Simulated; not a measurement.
# What a change does: single-point calculation on LiCNO

System: LiCNO (R3m, 4 atoms in the cell).
Method of run A: DFT LDA, scalar-relativistic, plane waves, PAW, no spin polarisation.

The structure derives from a Materials Project entry. Text and figures count atoms from 1; the logs count them from 0 in places.

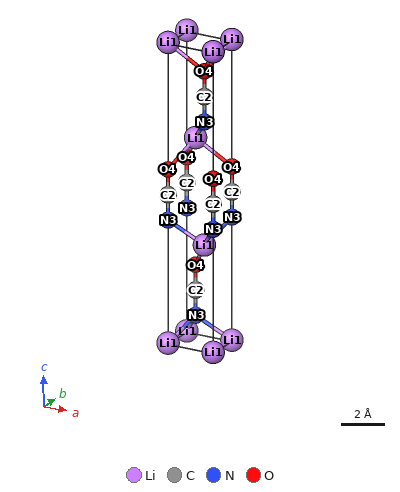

The structure (ball-and-stick view of the cell 3 times as large as that of the calculation, set on its symmetry axes, seen slightly off an axis; atoms are numbered from 1 in the order of the input).

Input, run A:
```yaml
crystal:
  lattice:
    - [1.5441494819, 0.891515119, 4.8102315227]
    - [-1.5441494819, 0.891515119, 4.8102315227]
    - [0.0, -1.7830302381, 4.8102315227]
  atoms:
    - { symbol: Li, position: [0.0044935223, 0.0044935223, 0.0044935223] }
    - { symbol: C, position: [0.497791382, 0.497791382, 0.497791382] }
    - { symbol: "N", position: [0.413681784, 0.413681784, 0.413681784] }
    - { symbol: O, position: [0.5820131578, 0.5820131578, 0.5820131578] }
basis:
  ecutwfc: 520.0
kpoints:
  mp_grid: { grid: [9, 9, 9] }
hamiltonian:
  xc: lda
scf:
  occupations: { method: gaussian, width: 0.05 }
output:
  forces: true
  stress: true
  eigenvalues: true
```

Launched with:
```bash
dft run input.yaml --threads 1 --pin off --max-ram 2048MiB --backend cpu --events-out ev --progress --plain --runs-dir out
```

Hardware: 1 thread of Intel Xeon (Granite Rapids), 32 GiB of memory available, shared host.

Output, shortened to warnings, some set-up lines, iterations and results (run A):
```
Basis set: ecut = 520 eV, 1055 PW (Γ), FFT grids on a1−a3, a2−a3, a3
Symmetry: 6 space group operations
k-points: 85 of 729 (time reversal used)
Initial density: superposition of atomic densities (neutral atoms: chi_scale 0, normalization atom), corrected by the library's trained network
[...]
SCF iter   1: F=—  HF=-1375.093498 eV  |F-HF|=—  |Δ(HF+E_count)|=         —  Δρ=1.13e-2  dr2=5.02e-2  ethr=1.77e-3  ⟨swp⟩=5.8  Hψ=6089  notcnv=0
SCF iter   2: F=—  HF=-1375.075438 eV  |F-HF|=—  |Δ(HF+E_count)|=   1.81e-2  Δρ=3.56e-3  dr2=2.93e-3  ethr=2.79e-4  ⟨swp⟩=3.0  Hψ=2890  notcnv=0
SCF iter   3: F=—  HF=-1375.073798 eV  |F-HF|=—  |Δ(HF+E_count)|=   1.64e-3  Δρ=8.40e-4  dr2=1.43e-4  ethr=1.63e-5  ⟨swp⟩=2.0  Hψ=1214  notcnv=0
SCF iter   4: F=—  HF=-1375.073735 eV  |F-HF|=—  |Δ(HF+E_count)|=   6.33e-5  Δρ=1.18e-4  dr2=2.78e-6  ethr=7.95e-7  ⟨swp⟩=2.0  Hψ=1829  notcnv=0
SCF iter   5: F=—  HF=-1375.073733 eV  |F-HF|=—  |Δ(HF+E_count)|=   1.47e-6  Δρ=2.86e-5  dr2=1.49e-7  ethr=1.54e-8  ⟨swp⟩=2.0  Hψ=1616  notcnv=0
SCF iter   6: F=-1375.073733 eV  HF=-1375.073733 eV  |F-HF|=2.96e-9  |Δ(HF+E_count)|=   2.03e-8  Δρ=3.83e-6  dr2=4.63e-9  ethr=5.56e-10  ⟨swp⟩=4.9  Hψ=4448  notcnv=0
SCF 1 converged in 6 iterations: F = -1375.073733 eV  dr2 = 4.63e-9
SCF converged after 6 iterations
Free energy (F): -1375.073733 eV
Harris-Foulkes:  -1375.073733 eV  (|F-HF|=2.96e-9)
Internal energy: -1375.073733 eV  (E = F + TS)
E sigma→0 (E₀):  -1375.073733 eV
Fermi energy:    4.864107 eV
--- Per-component energies (eV) ---
  E_band       = -159.205230
  E_kinetic    = 413.120540
  E_local      = -920.077801  (includes V_loc(G=0)·N_el)
  E_nonlocal   = 94.905093
  E_hartree    = 283.758540
  E_xc         = -186.807000
  E_vxc        = -237.816319  (∫ρ·V_xc dr)
  E_paw        = -376.348327  (= ΣΔE_a)
  E_vpaw       = -76.855189  (= ΣTr[D̂ρ^β])
  E_aug_tail   = 0.000699  (compensation charges beyond the density's cutoff)
  E_ewald      = -683.865274
  E_core_change = 0.239798  (= ΣΔE_core)
  E_smearing   = -0.000000  (= −TS)
  E_closure    = 0.000000  (closes the sum)
  Σ components = -1375.073733   (vs F -1375.073733, Δ=0.00e0)
--- Forces (eV/Å), atoms counted from 1 ---
  atom   1  Li     0.00000000    -0.00000000     0.05892427
  atom   2  C      0.00000000     0.00000000    -2.47754171
  atom   3  N      0.00000000    -0.00000000     2.77212400
  atom   4  O     -0.00000000     0.00000000    -0.35356601
  max |Σ_I F_I| component: 5.95e-5 eV/Å
--- Stress (GPa, compression-positive) ---
        1.325727       0.000000       0.000000
        0.000000       1.325727       0.000000
        0.000000       0.000000     -18.851531
  P = ⅓ Tr σ = -5.4000 GPa (-54.000 kbar)
```

Run B used a changed input.

The two runs side by side:

| quantity | run A | run B |
| --- | --- | --- |
| outcome | converged | converged |
| free energy per atom (eV) | −343.7684 | −343.7586 |
| gap on the mesh (eV) | 4.40 | 4.41 |
| pressure (GPa) | −5.40 | −8.69 |
| largest force (eV/Å) | 2.772 | 3.022 |
| SCF iterations | 6 | 6 |
| irreducible k-points | 85 | 85 |
| plane waves at Γ | 1055 | 1055 |
| wall time (shared host) | 2.5 s | 2.4 s |

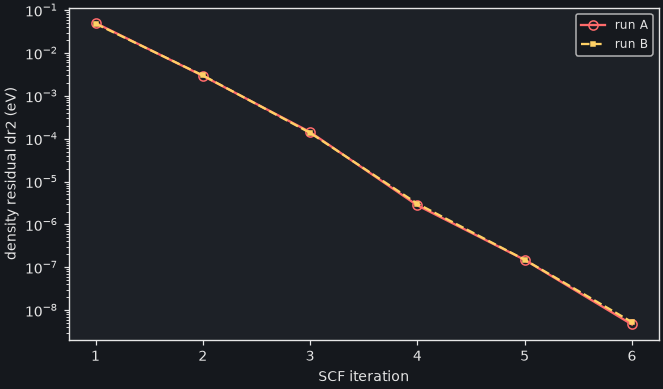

Convergence of the two runs: density residual dr2 against the SCF iteration. Run A takes 6 iterations in all, and run B takes 6.

What was changed in the input?

The change (lines with − go, lines with + come):
```diff
-    - { symbol: O, position: [0.5820131578, 0.5820131578, 0.5820131578] }
+    - { symbol: O, position: [0.5840333117, 0.5840333117, 0.5840333117] }
```

With the same functional and potentials, run B lies 9.8 meV per atom higher. The pressure goes from −5.40 to −8.69 GPa. The largest force goes from 2.772 to 3.022 eV/Å. The number of SCF iterations is the same.

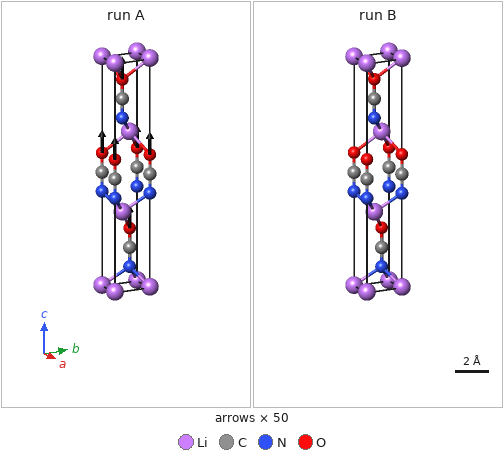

The two input geometries at one scale (ball-and-stick view of the cell 3 times as large as that of the calculation, set on its symmetry axes, seen slightly off an axis). The black arrows on the first give the shifts of the atoms relative to the cell, magnified 50 times. The O atom moves most: 0.029 Å. Li and C and N stay in place. The cell doesn't change. Among the contacts that change: C–O 1.215 → 1.245 Å, Li–O 2.199 → 2.182 Å.

Output, shortened to warnings, some set-up lines, iterations and results (run B):
```
Basis set: ecut = 520 eV, 1055 PW (Γ), FFT grids on a1−a3, a2−a3, a3
Symmetry: 6 space group operations
k-points: 85 of 729 (time reversal used)
Initial density: superposition of atomic densities (neutral atoms: chi_scale 0, normalization atom), corrected by the library's trained network
[...]
SCF iter   1: F=—  HF=-1375.053822 eV  |F-HF|=—  |Δ(HF+E_count)|=         —  Δρ=1.11e-2  dr2=4.84e-2  ethr=1.77e-3  ⟨swp⟩=5.6  Hψ=6055  notcnv=0
SCF iter   2: F=—  HF=-1375.036171 eV  |F-HF|=—  |Δ(HF+E_count)|=   1.77e-2  Δρ=3.56e-3  dr2=3.00e-3  ethr=2.69e-4  ⟨swp⟩=3.0  Hψ=2890  notcnv=0
SCF iter   3: F=—  HF=-1375.034509 eV  |F-HF|=—  |Δ(HF+E_count)|=   1.66e-3  Δρ=8.12e-4  dr2=1.37e-4  ethr=1.67e-5  ⟨swp⟩=2.0  Hψ=1190  notcnv=0
SCF iter   4: F=—  HF=-1375.034450 eV  |F-HF|=—  |Δ(HF+E_count)|=   5.97e-5  Δρ=1.21e-4  dr2=3.04e-6  ethr=7.64e-7  ⟨swp⟩=2.0  Hψ=1834  notcnv=0
SCF iter   5: F=—  HF=-1375.034448 eV  |F-HF|=—  |Δ(HF+E_count)|=   1.32e-6  Δρ=2.99e-5  dr2=1.50e-7  ethr=1.69e-8  ⟨swp⟩=2.0  Hψ=1606  notcnv=0
SCF iter   6: F=-1375.034448 eV  HF=-1375.034448 eV  |F-HF|=3.44e-9  |Δ(HF+E_count)|=   1.92e-8  Δρ=3.93e-6  dr2=5.25e-9  ethr=5.56e-10  ⟨swp⟩=4.9  Hψ=4430  notcnv=0
SCF 1 converged in 6 iterations: F = -1375.034448 eV  dr2 = 5.25e-9
SCF converged after 6 iterations
Free energy (F): -1375.034448 eV
Harris-Foulkes:  -1375.034448 eV  (|F-HF|=3.44e-9)
Internal energy: -1375.034448 eV  (E = F + TS)
E sigma→0 (E₀):  -1375.034448 eV
Fermi energy:    4.779897 eV
--- Per-component energies (eV) ---
  E_band       = -157.938676
  E_kinetic    = 411.694973
  E_local      = -909.937865  (includes V_loc(G=0)·N_el)
  E_nonlocal   = 94.488443
  E_hartree    = 279.896329
  E_xc         = -186.581176
  E_vxc        = -237.523163  (∫ρ·V_xc dr)
  E_paw        = -375.999682  (= ΣΔE_a)
  E_vpaw       = -76.455022  (= ΣTr[D̂ρ^β])
  E_aug_tail   = 0.000693  (compensation charges beyond the density's cutoff)
  E_ewald      = -688.835962
  E_core_change = 0.239798  (= ΣΔE_core)
  E_smearing   = -0.000000  (= −TS)
  E_closure    = -0.000000  (closes the sum)
  Σ components = -1375.034448   (vs F -1375.034448, Δ=0.00e0)
--- Forces (eV/Å), atoms counted from 1 ---
  atom   1  Li     0.00000000     0.00000000    -0.04102053
  atom   2  C     -0.00000000     0.00000000    -0.70459931
  atom   3  N      0.00000000    -0.00000000     3.02239584
  atom   4  O      0.00000000     0.00000000    -2.27684596
  max |Σ_I F_I| component: 7.00e-5 eV/Å
--- Stress (GPa, compression-positive) ---
        1.458873       0.000000       0.000000
        0.000000       1.458873       0.000000
       -0.000000       0.000000     -28.985897
  P = ⅓ Tr σ = -8.6894 GPa (-86.894 kbar)
```
